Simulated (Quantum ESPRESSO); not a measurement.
**Bands by layer and vacuum level of bilayer T-MgBr2**

Wanted: the bands by layer, the work function or ionisation potential, and valence spectra of bilayer T-MgBr2.

Program: Quantum ESPRESSO 7.5. Level of theory: DFT, PBEsol, plane waves, ultrasoft GBRV pseudopotentials, scalar-relativistic, in the first sound run; inputs show where later runs differ. Results are calculated unless marked as measured.

The database entry behind the starting cell has ideal inner coordinates that were not refined, so it need not match the best structure at ambient conditions.

## (1) Set-up

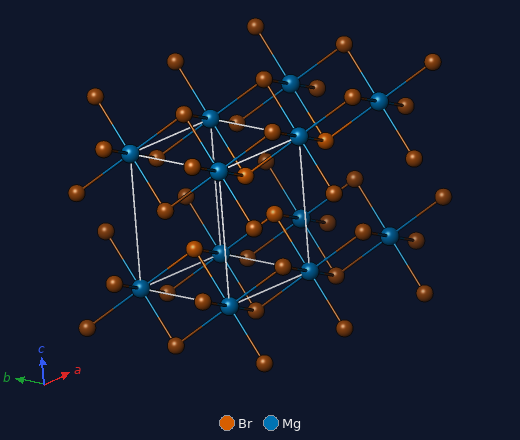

Start, viewed from a free direction; bromine orange, magnesium blue. 2×1×1 cells are drawn. Some periodic images of atoms are drawn too.

## (2) The crystal that the slab is cut from

The crystal itself, as given and without relaxation, is the reference for what the surface changes.

scf.in

```
&control
  calculation = 'scf'
  prefix = 'pes'
  outdir = './tmp'
  pseudo_dir = './pp'
  tprnfor = .true.
  tstress = .true.
/
&system
  ibrav = 0
  nat = 3
  ntyp = 2
  ecutwfc = 40.0
  ecutrho = 200.0
  occupations = 'smearing'
  nbnd = 16
  smearing = 'fd'
  degauss = 0.00147
/
&electrons
  conv_thr = 1.8e-08
  mixing_beta = 0.5
  electron_maxstep = 120
/
ATOMIC_SPECIES
Br 79.9040 br_pbesol_v1.4.uspp.F.UPF
Mg 24.3050 mg_pbesol_v1.4.uspp.F.UPF
CELL_PARAMETERS angstrom
 3.810000000 0.000000000 0.000000000
 -1.905000000 3.299556788 0.000000000
 0.000000000 0.000000000 6.260000000
ATOMIC_POSITIONS crystal
Br 0.666666667 0.333333333 0.750000000
Br 0.333333333 0.666666667 0.250000000
Mg 0.000000000 0.000000000 0.000000000
K_POINTS automatic
6 6 4 0 0 0
```

Command:

```sh
> OMP_NUM_THREADS=1 mpirun -n 4 pw.x -nk 4 -in scf.in > scf.out
```

The log of the run:

```text
Program PWSCF v.7.5 starts

     This program is part of the open-source Quantum ESPRESSO suite
     for quantum simulation of materials; please cite
         "P. Giannozzi et al., J. Phys.:Condens. Matter 21 395502 (2009);
         "P. Giannozzi et al., J. Phys.:Condens. Matter 29 465901 (2017);
         "P. Giannozzi et al., J. Chem. Phys. 152 154105 (2020);
          URL
     in publications or presentations arising from this work. More details at

     Parallel version (MPI & OpenMP), running on       4 processor cores
     Number of MPI processes:                 4
     Threads/MPI process:                     1

     MPI processes distributed on     1 nodes
     91117 MiB available memory on the printing compute node when the environment starts

     Current dimensions of program PWSCF are:
     Max number of different atomic species (ntypx) = 10
     Max number of k-points (npk) =  40000
     Max angular momentum in pseudopotentials (lmaxx) =  4
     Message from routine setup:
     using ibrav=0 with symmetry is DISCOURAGED, use correct ibrav instead

     K-points division:     npool     =       4
     Subspace diagonalization in iterative solution of the eigenvalue problem:
     a serial algorithm will be used

     G-vector sticks info
     --------------------
     sticks:   dense  smooth     PW     G-vecs:    dense   smooth      PW
     Sum         721     583    163                25337    18209    3009

     Using Slab Decomposition

     bravais-lattice index     =            0
     lattice parameter (alat)  =       7.1999  a.u.
     unit-cell volume          =     531.0697 (a.u.)^3
     number of atoms/cell      =            3
     number of atomic types    =            2
     number of electrons       =        24.00
     number of Kohn-Sham states=           16
     kinetic-energy cutoff     =      40.0000  Ry
     charge density cutoff     =     200.0000  Ry
     scf convergence threshold =      1.8E-08
     mixing beta               =       0.5000
     number of iterations used =            8  plain     mixing
     Exchange-correlation= SLA  PW   PSX  PSC
                           (   1   4  10   8   0   0   0)

     celldm(1)=   7.199857  celldm(2)=   0.000000  celldm(3)=   0.000000
     celldm(4)=   0.000000  celldm(5)=   0.000000  celldm(6)=   0.000000

     crystal axes: (cart. coord. in units of alat)
               a(1) = (   1.000000   0.000000   0.000000 )
               a(2) = (  -0.500000   0.866025   0.000000 )
               a(3) = (   0.000000   0.000000   1.643045 )

     reciprocal axes: (cart. coord. in units 2 pi/alat)
               b(1) = (  1.000000  0.577350 -0.000000 )
               b(2) = (  0.000000  1.154701  0.000000 )
               b(3) = (  0.000000 -0.000000  0.608626 )

     PseudoPot. # 1 for Br read from file:
     ./pp/br_pbesol_v1.4.uspp.F.UPF
     Pseudo is Ultrasoft + core correction, Zval =  7.0
     Generated by new atomic code, or converted to UPF format
     Using radial grid of  879 points,  6 beta functions with:
                l(1) =   0
                l(2) =   0
                l(3) =   1
                l(4) =   1
                l(5) =   2
                l(6) =   2
     Q(r) pseudized with  8 coefficients,  rinner =    1.200   1.200   1.200
                                                       1.200   1.200

     PseudoPot. # 2 for Mg read from file:
     ./pp/mg_pbesol_v1.4.uspp.F.UPF
     Pseudo is Ultrasoft, Zval = 10.0
     Generated by new atomic code, or converted to UPF format
     Using radial grid of  821 points,  7 beta functions with:
                l(1) =   0
                l(2) =   0
                l(3) =   0
                l(4) =   1
                l(5) =   1
                l(6) =   2
                l(7) =   2
     Q(r) pseudized with  8 coefficients,  rinner =    1.200   1.200   1.200
                                                       1.200   1.200

     atomic species   valence    mass     pseudopotential
     Br                7.00    79.90400     Br( 1.00)
     Mg               10.00    24.30500     Mg( 1.00)

     12 Sym. Ops., with inversion, found

   Cartesian axes

     site n.     atom                  positions (alat units)
         1        Br     tau(   1) = (   0.5000000   0.2886751   1.2322835  )
         2        Br     tau(   2) = (  -0.0000000   0.5773503   0.4107612  )
         3        Mg     tau(   3) = (   0.0000000   0.0000000   0.0000000  )

     number of k points=    24  Fermi-Dirac smearing, width (Ry)=  0.0015
                       cart. coord. in units 2pi/alat
        k(    1) = (   0.0000000   0.0000000   0.0000000), wk =   0.0138889
        k(    2) = (   0.0000000   0.0000000   0.1521565), wk =   0.0277778
        k(    3) = (   0.0000000   0.0000000  -0.3043131), wk =   0.0138889
        k(    4) = (   0.0000000   0.1924501   0.0000000), wk =   0.0833333
        k(    5) = (   0.0000000   0.1924501   0.1521565), wk =   0.0833333
        k(    6) = (   0.0000000   0.1924501  -0.3043131), wk =   0.0833333
        k(    7) = (   0.0000000   0.3849002   0.0000000), wk =   0.0833333
        k(    8) = (   0.0000000   0.3849002   0.1521565), wk =   0.0833333
        k(    9) = (   0.0000000   0.3849002  -0.3043131), wk =   0.0833333
        k(   10) = (   0.0000000  -0.5773503   0.0000000), wk =   0.0416667
        k(   11) = (   0.0000000  -0.5773503   0.1521565), wk =   0.0833333
        k(   12) = (   0.0000000  -0.5773503  -0.3043131), wk =   0.0416667
        k(   13) = (   0.1666667   0.2886751   0.0000000), wk =   0.0833333
        k(   14) = (   0.1666667   0.2886751   0.1521565), wk =   0.1666667
        k(   15) = (   0.1666667   0.2886751  -0.3043131), wk =   0.0833333
        k(   16) = (   0.1666667   0.4811252   0.0000000), wk =   0.1666667
        k(   17) = (   0.1666667   0.4811252   0.1521565), wk =   0.1666667
        k(   18) = (   0.1666667   0.4811252  -0.3043131), wk =   0.1666667
        k(   19) = (   0.3333333   0.5773503   0.0000000), wk =   0.0277778
        k(   20) = (   0.3333333   0.5773503   0.1521565), wk =   0.0555556
        k(   21) = (   0.3333333   0.5773503  -0.3043131), wk =   0.0277778
        k(   22) = (   0.0000000   0.1924501  -0.1521565), wk =   0.0833333
        k(   23) = (   0.0000000   0.3849002  -0.1521565), wk =   0.0833333
        k(   24) = (  -0.1666667   0.4811252  -0.1521565), wk =   0.1666667

     Dense  grid:    25337 G-vectors     FFT dimensions: (  36,  36,  54)

     Smooth grid:    18209 G-vectors     FFT dimensions: (  30,  30,  48)

     Estimated max dynamical RAM per process >      46.28 MB

[...]
total energy              =    -206.46885240 Ry
     estimated scf accuracy    <       0.00733375 Ry

     iteration #  3     ecut=    40.00 Ry     beta= 0.50
     Davidson diagonalization with overlap
     ethr =  3.06E-05,  avg # of iterations =  9.5

     total cpu time spent up to now is        2.4 secs

     total energy              =    -206.47066762 Ry
     estimated scf accuracy    <       0.00102451 Ry

     iteration #  4     ecut=    40.00 Ry     beta= 0.50
     Davidson diagonalization with overlap
     ethr =  4.27E-06,  avg # of iterations = 10.4

     total cpu time spent up to now is        2.9 secs

     total energy              =    -206.47092904 Ry
     estimated scf accuracy    <       0.00017830 Ry

     iteration #  5     ecut=    40.00 Ry     beta= 0.50
     Davidson diagonalization with overlap
     ethr =  7.43E-07,  avg # of iterations =  4.2

     total cpu time spent up to now is        3.2 secs

     total energy              =    -206.47097428 Ry
     estimated scf accuracy    <       0.00001478 Ry

     iteration #  6     ecut=    40.00 Ry     beta= 0.50
     Davidson diagonalization with overlap
     ethr =  6.16E-08,  avg # of iterations =  5.6

     total cpu time spent up to now is        3.6 secs

     total energy              =    -206.47098502 Ry
     estimated scf accuracy    <       0.00000732 Ry

     iteration #  7     ecut=    40.00 Ry     beta= 0.50
     Davidson diagonalization with overlap
     ethr =  3.05E-08,  avg # of iterations =  2.0

     total cpu time spent up to now is        3.9 secs

     total energy              =    -206.47098589 Ry
     estimated scf accuracy    <       0.00000070 Ry

     iteration #  8     ecut=    40.00 Ry     beta= 0.50
     Davidson diagonalization with overlap
     ethr =  2.90E-09,  avg # of iterations =  5.5

     total cpu time spent up to now is        4.2 secs

     total energy              =    -206.47098666 Ry
     estimated scf accuracy    <       0.00000008 Ry

     iteration #  9     ecut=    40.00 Ry     beta= 0.50
     Davidson diagonalization with overlap
     ethr =  3.17E-10,  avg # of iterations =  5.1

     total cpu time spent up to now is        4.6 secs

     total energy              =    -206.47098669 Ry
     estimated scf accuracy    <       0.00000003 Ry

     iteration # 10     ecut=    40.00 Ry     beta= 0.50
     Davidson diagonalization with overlap
     c_bands:  1 eigenvalues not converged
     ethr =  1.27E-10,  avg # of iterations =  4.9

     total cpu time spent up to now is        4.9 secs

     End of self-consistent calculation

          k = 0.0000 0.0000 0.0000 (  2273 PWs)   bands (ev):

   -71.3449 -38.2999 -38.2999 -38.2968 -11.1349 -10.4887  -0.8478   2.2679
     2.2679   2.6589   2.6589   2.7109   6.8288   8.5763  11.6675  11.6675

          k = 0.0000 0.0000 0.1522 (  2274 PWs)   bands (ev):

   -71.3449 -38.2999 -38.2999 -38.2968 -11.0643 -10.5777  -0.5166   2.0305
     2.3130   2.3130   2.6112   2.6112   7.4752   8.6102  11.5532  11.5533

          k = 0.0000 0.0000-0.3043 (  2256 PWs)   bands (ev):

   -71.3449 -38.2999 -38.2999 -38.2968 -10.9506 -10.7094   0.0398   1.2021
     2.3819   2.3819   2.5397   2.5397   8.1896   8.5436  11.4656  11.4662

          k = 0.0000 0.1925 0.0000 (  2251 PWs)   bands (ev):

   -71.3449 -38.3007 -38.3001 -38.2967 -11.0022 -10.4261  -0.6294   1.3615
     1.7974   2.0118   2.5822   2.6047   7.8731   9.4639  10.5565  11.7174

          k = 0.0000 0.1925 0.1522 (  2285 PWs)   bands (ev):

   -71.3449 -38.3007 -38.3001 -38.2967 -10.9382 -10.5043  -0.3936   1.4783
     1.5374   2.0740   2.3501   2.5077   8.1614   9.5788  10.7562  11.5121

          k = 0.0000 0.1925-0.3043 (  2284 PWs)   bands (ev):

   -71.3449 -38.3007 -38.3001 -38.2967 -10.8337 -10.6229  -0.0050   0.9821
     1.8642   1.9860   2.1682   2.4029   8.6217   9.4900  10.7677  11.3741

          k = 0.0000 0.3849 0.0000 (  2274 PWs)   bands (ev):

   -71.3448 -38.3023 -38.3005 -38.2964 -10.6935 -10.3182  -0.3449   0.1900
     0.7609   1.6149   2.2272   2.3748   8.4538   9.1973   9.9767  11.8057

          k = 0.0000 0.3849 0.1522 (  2269 PWs)   bands (ev):

   -71.3448 -38.3023 -38.3005 -38.2964 -10.6506 -10.3656  -0.5314   0.3267
     0.9523   1.6932   2.1532   2.2718   8.0343   9.4623  10.4573  11.7313

          k = 0.0000 0.3849-0.3043 (  2270 PWs)   bands (ev):

[...]
k = 0.0000-0.5774 0.0000 (  2288 PWs)   bands (ev):

[...]
k = 0.0000-0.5774 0.1522 (  2256 PWs)   bands (ev):

[...]
k = 0.0000-0.5774-0.3043 (  2272 PWs)   bands (ev):

[...]
k = 0.1667 0.2887 0.0000 (  2275 PWs)   bands (ev):

[...]
k = 0.1667 0.2887 0.1522 (  2257 PWs)   bands (ev):

[...]
k = 0.1667 0.2887-0.3043 (  2276 PWs)   bands (ev):

[...]
k = 0.1667 0.4811 0.0000 (  2269 PWs)   bands (ev):

[...]
k = 0.1667 0.4811 0.1522 (  2273 PWs)   bands (ev):

[...]
k = 0.1667 0.4811-0.3043 (  2266 PWs)   bands (ev):

[...]
k = 0.3333 0.5774 0.0000 (  2277 PWs)   bands (ev):

[...]
k = 0.3333 0.5774 0.1522 (  2271 PWs)   bands (ev):

[...]
k = 0.3333 0.5774-0.3043 (  2268 PWs)   bands (ev):

   -71.3448 -38.3021 -38.3021 -38.2962 -10.3358 -10.3358  -0.1548  -0.0206
    -0.0206   0.5564   2.1715   2.1715   9.1541   9.7507   9.7507  12.0358

          k = 0.0000 0.1925-0.1522 (  2285 PWs)   bands (ev):

   -71.3449 -38.3007 -38.3001 -38.2967 -10.9374 -10.5052  -0.3677   1.2468
     1.7297   2.0728   2.3669   2.5104   8.2861   9.4416  10.6040  11.3567

          k = 0.0000 0.3849-0.1522 (  2269 PWs)   bands (ev):

   -71.3448 -38.3023 -38.3005 -38.2964 -10.6463 -10.3706  -0.2516  -0.0999
     1.0575   1.6927   2.2021   2.2733   8.5395   8.8902  10.2059  11.1230

          k =-0.1667 0.4811-0.1522 (  2273 PWs)   bands (ev):

   -71.3448 -38.3026 -38.3011 -38.2963 -10.4708 -10.3193  -0.4873  -0.1458
     0.9518   1.1787   1.7323   2.1339   8.5656   9.5701  10.4106  11.3961

     the Fermi energy is     4.3814 ev

!    total energy              =    -206.47098670 Ry
     estimated scf accuracy    <       0.00000001 Ry
     smearing contrib. (-TS)   =       0.00000000 Ry
     internal energy E=F+TS    =    -206.47098670 Ry

     The total energy is F=E-TS. E is the sum of the following terms:
     one-electron contribution =    -128.61681321 Ry
     hartree contribution      =      68.15150039 Ry
     xc contribution           =     -56.04537124 Ry
     ewald contribution        =     -89.96030264 Ry

     convergence has been achieved in  10 iterations

     Forces acting on atoms (cartesian axes, Ry/au):

     atom    1 type  1   force =     0.00000000    0.00000000    0.01559959
     atom    2 type  1   force =     0.00000000    0.00000000   -0.01559959
     atom    3 type  2   force =     0.00000000    0.00000000    0.00000000

     Total force =     0.022061     Total SCF correction =     0.000302

     Computing stress (Cartesian axis) and pressure

          total   stress  (Ry/bohr**3)                   (kbar)     P=       -9.38
  -0.00004284  -0.00000000   0.00000000           -6.30       -0.00        0.00
   0.00000000  -0.00004284   0.00000000            0.00       -6.30        0.00
   0.00000000   0.00000000  -0.00010552            0.00        0.00      -15.52

     XML data file, charge density, pseudopotentials, collected wavefunctions

     Called by init_run:

     Called by electrons:

     Called by c_bands:

     Called by *egterg:

     Called by h_psi:
                                        0.00s GPU  (     481 calls)

     General routines

     Parallel routines

=------------------------------------------------------------------------------=
   JOB DONE.
=------------------------------------------------------------------------------=
```

Run time: 6 s. Hardware: 4 MPI ranks of Intel Xeon Platinum 8375C at 2.90GHz (Ice Lake), shared host.

Numbers from this step:

```yaml
free_energy: -2809.1809 eV
fermi_energy: 4.381 eV
pressure: -0.9380 GPa
gap_on_the_k_mesh: 4.118 eV
```

At this level the gap is 4.12 eV on the k-mesh of the self-consistent run, which can miss the band edges.

(Continued in part 2 of 6.)

[Logs are printed without paths, hosts, clocks, repeated set-up lines and the standing remarks that a program may print on its own settings, such as how far it seeks lower states.]

[Hosts, paths, dates, database ids (printed as entryN), source tags and the programs' standing remarks are cut or masked in the printed files.]

[Maps of the electrostatic potential energy from the unnamed code leave out the sawtooth potential of an applied field or a dipole correction, so their vacuum need not be flat; work functions include it.]
